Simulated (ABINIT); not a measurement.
Run report: YCu, positron calculation (part 1 of 2)

- system: YCu (2 atoms in the cell)
- method: Kohn-Sham DFT of a periodic cell, PBEsol, JTH PAW PBE v2.0, no spin polarisation (ABINIT 10.8.3)

The structure derives from a Materials Project entry.

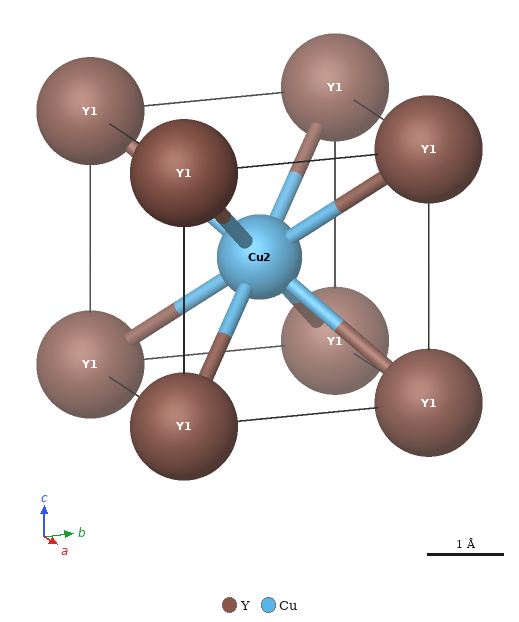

Figure 1. The structure as given in the input (ball-and-stick view of the cell of the calculation, seen slightly off an axis; atoms are numbered from 1 in the order of the input). An atom can appear more than once, as a periodic image. Near neighbours in the periodic cell (some may lie outside the picture): Y has 8 Cu at 2.99 Å; Cu has 8 Y at 2.99 Å.

Input file:
```
ndtset 2

pp_dirpath "./"
pseudos "Y.GGA_PBE-JTH.xml, Cu.GGA_PBE-JTH.xml"

acell 3*1.0 Angstrom
rprim
     3.4581153900     0.0000000000     0.0000000000
     0.0000000000     3.4581153900     0.0000000000
     0.0000000000     0.0000000000     3.4581153900
ntypat 2
znucl 39 29
natom 2
typat 1 2
xred
            0.0            0.0            0.0
            1/2            1/2            1/2

ecut 22.0
pawecutdg 44.0

ixc -116133

nstep 80

iomode 3
prteig 0
prtebands 0
prtwf 0

kptopt1 1
ngkpt1 6 6 6
nshiftk1 1
shiftk1 0.0 0.0 0.0
nband1 19
occopt1 6
tsmear1 0.2 eV
tolvrs1 1.0e-10
prtden1 1

positron2 1
ixcpositron2 1
getden2 1
kptopt2 0
nkpt2 1
kpt2 0.0 0.0 0.0
nband2 1
occopt2 2
occ2 1.0
posocc2 1.0
toldfe2 1.0e-7
nline2 10
nnsclo2 2
optforces2 0
optstress2 0
prtden2 0
```

Hardware: 1 thread of Intel Xeon (Granite Rapids), 32 GiB of memory available, shared host.

Command:
```bash
abinit run.abi > log 2>&1
```

The program's output:
```
.Version 10.8.3 of ABINIT
 DATASET    1 : space group Pm -3 m (#221); Bravais cP (primitive cubic)
================================================================================
 Values of the parameters that define the memory need for DATASET  1.
     intxc =       0    ionmov =       0      iscf =      17    lmnmax =      18
     lnmax =       6     mgfft =      30  mpssoang =       3    mqgrid =    3001
     natom =       2  nloc_mem =       2    nspden =       1   nspinor =       1
    nsppol =       1      nsym =      48    n1xccc =       1    ntypat =       2
    occopt =       6   xclevel =       2
       mpw =        1388          nfft =       27000          nkpt =          20
 PAW method is used; the additional fine FFT grid is defined by:
   mgfftf=        40    nfftf =     64000
================================================================================
================================================================================

 DATASET    2 : space group Pm -3 m (#221); Bravais cP (primitive cubic)
================================================================================
 Values of the parameters that define the memory need for DATASET  2.
     intxc =       0    ionmov =       0      iscf =      17    lmnmax =      18
     lnmax =       6     mgfft =      30  mpssoang =       3    mqgrid =    3001
     natom =       2  nloc_mem =       2    nspden =       1   nspinor =       1
    nsppol =       1      nsym =      48    n1xccc =       1    ntypat =       2
    occopt =       2   xclevel =       2
       mpw =         679          nfft =       27000          nkpt =           1
 PAW method is used; the additional fine FFT grid is defined by:
   mgfftf=        40    nfftf =     64000
================================================================================
================================================================================

--------------------------------------------------------------------------------
------------- Echo of variables that govern the present computation ------------
--------------------------------------------------------------------------------
 -outvars: echo values of preprocessed input variables --------
            acell      1.8897261259E+00  1.8897261259E+00  1.8897261259E+00 Bohr
              amu      8.89058500E+01  6.35460000E+01
             ecut      2.20000000E+01 Hartree
           getden1          0
           getden2          1
              ixc     -116133
           jdtset        1    2
           kptopt1          1
           kptopt2          0
         kptrlatt        6    0    0      0    6    0      0    0    6
          kptrlen1     3.92093460E+01
          kptrlen2     3.00000000E+01
            natom           2
            nband1         19
            nband2          1
           ndtset           2
            ngfft          30      30      30
          ngfftdg          40      40      40
             nkpt1         20
             nkpt2          1
            nline1          4
            nline2         10
           nnsclo1          0
           nnsclo2          2
            nstep          80
             nsym          48
           ntypat           2
           occopt1          6
           occopt2          2
        optforces1          2
        optforces2          0
        optstress1          1
        optstress2          0
        pawecutdg      4.40000000E+01 Hartree
         positron1          0
         positron2          1
           prtden1          1
           prtden2          0
        prtebands           0
           prteig           0
            prtwf           0
            rprim      3.4581153900E+00  0.0000000000E+00  0.0000000000E+00
                       0.0000000000E+00  3.4581153900E+00  0.0000000000E+00
                       0.0000000000E+00  0.0000000000E+00  3.4581153900E+00
           shiftk1     0.00000000E+00  0.00000000E+00  0.00000000E+00
           shiftk2     5.00000000E-01  5.00000000E-01  5.00000000E-01
          spgroup         221
           toldfe1     0.00000000E+00 Hartree
           toldfe2     1.00000000E-07 Hartree
           tolvrs1     1.00000000E-10
           tolvrs2     0.00000000E+00
           tsmear1     7.34986444E-03 Hartree
           tsmear2     1.00000000E-02 Hartree
            typat      1  2
           useylm           1
           xangst      0.0000000000E+00  0.0000000000E+00  0.0000000000E+00
                       1.7290576950E+00  1.7290576950E+00  1.7290576950E+00
            xcart      0.0000000000E+00  0.0000000000E+00  0.0000000000E+00
                       3.2674454994E+00  3.2674454994E+00  3.2674454994E+00
             xred      0.0000000000E+00  0.0000000000E+00  0.0000000000E+00
                       5.0000000000E-01  5.0000000000E-01  5.0000000000E-01
            znucl       39.00000   29.00000

================================================================================

 chkinp: Checking input parameters for consistency, jdtset=   1.

 chkinp: Checking input parameters for consistency, jdtset=   2.

================================================================================
== DATASET  1 ==================================================================

--- !DatasetInfo
iteration_state: {dtset: 1, }
dimensions: {natom: 2, nkpt: 20, mband: 19, nsppol: 1, nspinor: 1, nspden: 1, mpw: 1388, }
cutoff_energies: {ecut:  22.0, pawecutdg:  44.0, }
electrons: {nelect:   3.00000000E+01, charge:   0.00000000E+00, occopt:   6.00000000E+00, tsmear:   7.34986444E-03, }
meta: {optdriver: 0, ionmov: 0, optcell: 0, iscf: 17, paral_kgb: 0, }
...

 Real(R)+Recip(G) space primitive vectors, cartesian coordinates (Bohr,Bohr^-1):
 R(1)=  6.5348910  0.0000000  0.0000000  G(1)=  0.1530247  0.0000000  0.0000000
 R(2)=  0.0000000  6.5348910  0.0000000  G(2)=  0.0000000  0.1530247  0.0000000
 R(3)=  0.0000000  0.0000000  6.5348910  G(3)=  0.0000000  0.0000000  0.1530247
 Unit cell volume ucvol=  2.7907122E+02 bohr^3
 Angles (23,13,12)=  9.00000000E+01  9.00000000E+01  9.00000000E+01 degrees

 Coarse grid specifications (used for wave-functions):

 getcut: wavevector=  0.0000  0.0000  0.0000  ngfft=  30  30  30
         ecut(hartree)=     22.000   => boxcut(ratio)=   2.17423

 Fine grid specifications (used for densities):

 getcut: wavevector=  0.0000  0.0000  0.0000  ngfft=  40  40  40
         ecut(hartree)=     44.000   => boxcut(ratio)=   2.04989

--- Pseudopotential description ------------------------------------------------
- pspini: atom type   1  psp file is ./Y.GGA_PBE-JTH.xml
 Pseudopotential format is: paw10
 basis_size (lnmax)=  6 (lmn_size= 18), orbitals=   0   0   1   1   2   2
 Spheres core radius: rc_sph= 2.22006614
 Shapefunction is BESSEL type: shapef(r,l)=aa(1,l)*jl(q(1,l)*r)+aa(2,l)*jl(q(2,l)*r)
 Radius for shape functions =  1.86063522
 Compensation charge density is not taken into account in XC energy/potential

- pspini: atom type   2  psp file is ./Cu.GGA_PBE-JTH.xml
 Pseudopotential format is: paw10
 basis_size (lnmax)=  6 (lmn_size= 18), orbitals=   0   0   1   1   2   2
 Spheres core radius: rc_sph= 2.00090475
 Shapefunction is SIN type: shapef(r)=[sin(pi*r/rshp)/(pi*r/rshp)]**2
 Radius for shape functions =  1.80603571
 Compensation charge density is not taken into account in XC energy/potential

   1.56884219E+03                                ecore*ucvol(ha*bohr**3)
--------------------------------------------------------------------------------

================================================================================

--- !BeginCycle
iteration_state: {dtset: 1, }
solver: {iscf: 17, nstep: 80, nline: 4, wfoptalg: 10, }
tolerances: {tolvrs: 1.00E-10, }
...

     iter   Etot(hartree)      deltaE(h)  residm     nres2
 ETOT  1  -235.02230360023    -2.350E+02 4.090E+01 4.816E+01
 ETOT  2  -237.04809825175    -2.026E+00 5.660E-02 8.883E+01
 ETOT  3  -236.58349438881     4.646E-01 1.300E-01 4.590E+00
 ETOT  4  -236.57292010815     1.057E-02 3.983E-02 6.480E-01
 ETOT  5  -236.57209225017     8.279E-04 7.170E-03 6.835E-01
 ETOT  6  -236.57011769538     1.975E-03 7.191E-03 4.920E-01
 ETOT  7  -236.56986917622     2.485E-04 7.290E-03 1.330E-01
 ETOT  8  -236.56961551457     2.537E-04 5.780E-03 7.081E-03
 ETOT  9  -236.56962820089    -1.269E-05 7.419E-04 2.575E-02
 ETOT 10  -236.56958620926     4.199E-05 8.029E-04 4.068E-03
 ETOT 11  -236.56958050408     5.705E-06 6.883E-04 9.070E-04
 ETOT 12  -236.56958211071    -1.607E-06 3.284E-04 1.101E-03
 ETOT 13  -236.56957763123     4.479E-06 4.586E-04 3.752E-04
 ETOT 14  -236.56957711517     5.161E-07 2.275E-04 9.242E-05
 ETOT 15  -236.56957703767     7.750E-08 3.436E-04 4.423E-05
 ETOT 16  -236.56957708547    -4.780E-08 1.538E-04 8.962E-05
 ETOT 17  -236.56957686310     2.224E-07 2.408E-04 4.198E-05
 ETOT 18  -236.56957669409     1.690E-07 1.640E-04 1.554E-06
 ETOT 19  -236.56957669156     2.537E-09 3.149E-04 7.834E-07
 ETOT 20  -236.56957668912     2.440E-09 2.382E-04 2.209E-08
 ETOT 21  -236.56957668922    -1.014E-10 4.111E-04 8.186E-09
 ETOT 22  -236.56957668918     4.206E-11 2.950E-04 1.191E-09
 ETOT 23  -236.56957668917     2.558E-12 4.608E-04 5.541E-11

 At SCF step   23       nres2   =  5.54E-11 < tolvrs=  1.00E-10 =>converged.

 Cartesian components of stress tensor (hartree/bohr^3)
  sigma(1 1)=  8.59015303E-05  sigma(3 2)=  0.00000000E+00
  sigma(2 2)=  8.59015303E-05  sigma(3 1)=  0.00000000E+00
  sigma(3 3)=  8.59015303E-05  sigma(2 1)=  0.00000000E+00

--- !ResultsGS
iteration_state: {dtset: 1, }
comment   : Summary of ground state results
lattice_vectors:
- [  6.5348910,   0.0000000,   0.0000000, ]
- [  0.0000000,   6.5348910,   0.0000000, ]
- [  0.0000000,   0.0000000,   6.5348910, ]
lattice_lengths: [   6.53489,    6.53489,    6.53489, ]
lattice_angles: [ 90.000,  90.000,  90.000, ] # degrees, (23, 13, 12)
lattice_volume:   2.7907122E+02
convergence: {deltae:  2.558E-12, res2:  5.541E-11, residm:  4.608E-04, diffor: null, }
etotal    :  -2.36569577E+02
entropy   :   0.00000000E+00
fermie    :   2.92339754E-01
cartesian_stress_tensor: # hartree/bohr^3
- [  8.59015303E-05,   0.00000000E+00,   0.00000000E+00, ]
- [  0.00000000E+00,   8.59015303E-05,   0.00000000E+00, ]
- [  0.00000000E+00,   0.00000000E+00,   8.59015303E-05, ]
pressure_GPa:  -2.5273E+00
xred      :
- [  0.0000E+00,   0.0000E+00,   0.0000E+00,  Y]
- [  5.0000E-01,   5.0000E-01,   5.0000E-01, Cu]
cartesian_forces: # hartree/bohr
- [ -0.00000000E+00,  -0.00000000E+00,  -0.00000000E+00, ]
- [ -0.00000000E+00,  -0.00000000E+00,  -0.00000000E+00, ]
force_length_stats: {min:   0.00000000E+00, max:   0.00000000E+00, mean:   0.00000000E+00, }
...

 Integrated electronic density in atomic spheres:
 ------------------------------------------------
 Atom  Sphere_radius  Integrated_density
    1        2.22007          8.04473599
    2        2.00090         17.35598278

================================================================================

 ----iterations are completed or convergence reached----

 Mean square residual over all n,k,spin=   13.977E-07; max=  46.082E-05
 reduced coordinates (array xred) for    2 atoms
       0.000000000000      0.000000000000      0.000000000000
       0.500000000000      0.500000000000      0.500000000000
 rms dE/dt=  0.0000E+00; max dE/dt=  0.0000E+00; dE/dt below (all hartree)
    1       0.000000000000      0.000000000000      0.000000000000
    2       0.000000000000      0.000000000000      0.000000000000

 cartesian coordinates (angstrom) at end:
    1      0.00000000000000     0.00000000000000     0.00000000000000
    2      1.72905769500000     1.72905769500000     1.72905769500000
```

Cost: the ABINIT run behind this (2 atoms in its input) took 19 s (wall time) on one thread of Intel Xeon 6975P-C (Granite Rapids). The machine was shared with other jobs, which can slow a run.
